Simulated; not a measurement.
# X-ray emission from the valence band of AgBr

AgBr, cubic, space group Fm3̄m (No. 225); a = 5.740 Å. An RPBE calculation by the program (a plane-wave cutoff of 420 eV and 8 × 8 × 8 k-points); the density of states was taken on 14 × 14 × 14 k-points. Each emission line was made from the density of states around the emitting atom, broadened by 0.2 eV (Gaussian, full width), by the core hole's lifetime and by 0.08 eV more for each eV of depth, for the lifetime of the hole that is left in the band, without transition matrix elements; energies count from the valence-band top, not from the core level.

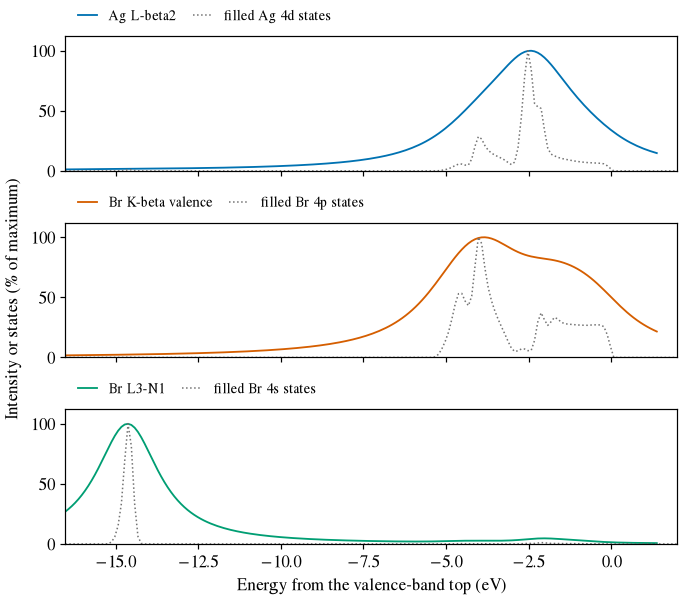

Maxima of at least 15 % of a line's height: Ag L-beta2 at −2.4 eV; Br K-beta valence at −3.8 eV; Br L3-N1 at −14.6 eV. Each line shows only some of the states around its own atom: Ag L-beta2 the d states of Ag; Br K-beta valence the p states of Br; Br L3-N1 the s states of Br.

Measured cost: 4.1 s on 2 threads of Intel Xeon 6975P-C (Granite Rapids), shared host (SCF, bands and DOS, RPBE, spin-polarised, AgBr, 2 atoms, k-mesh 8×8×8, cutoff 420 eV, dense mesh 14×14×14).
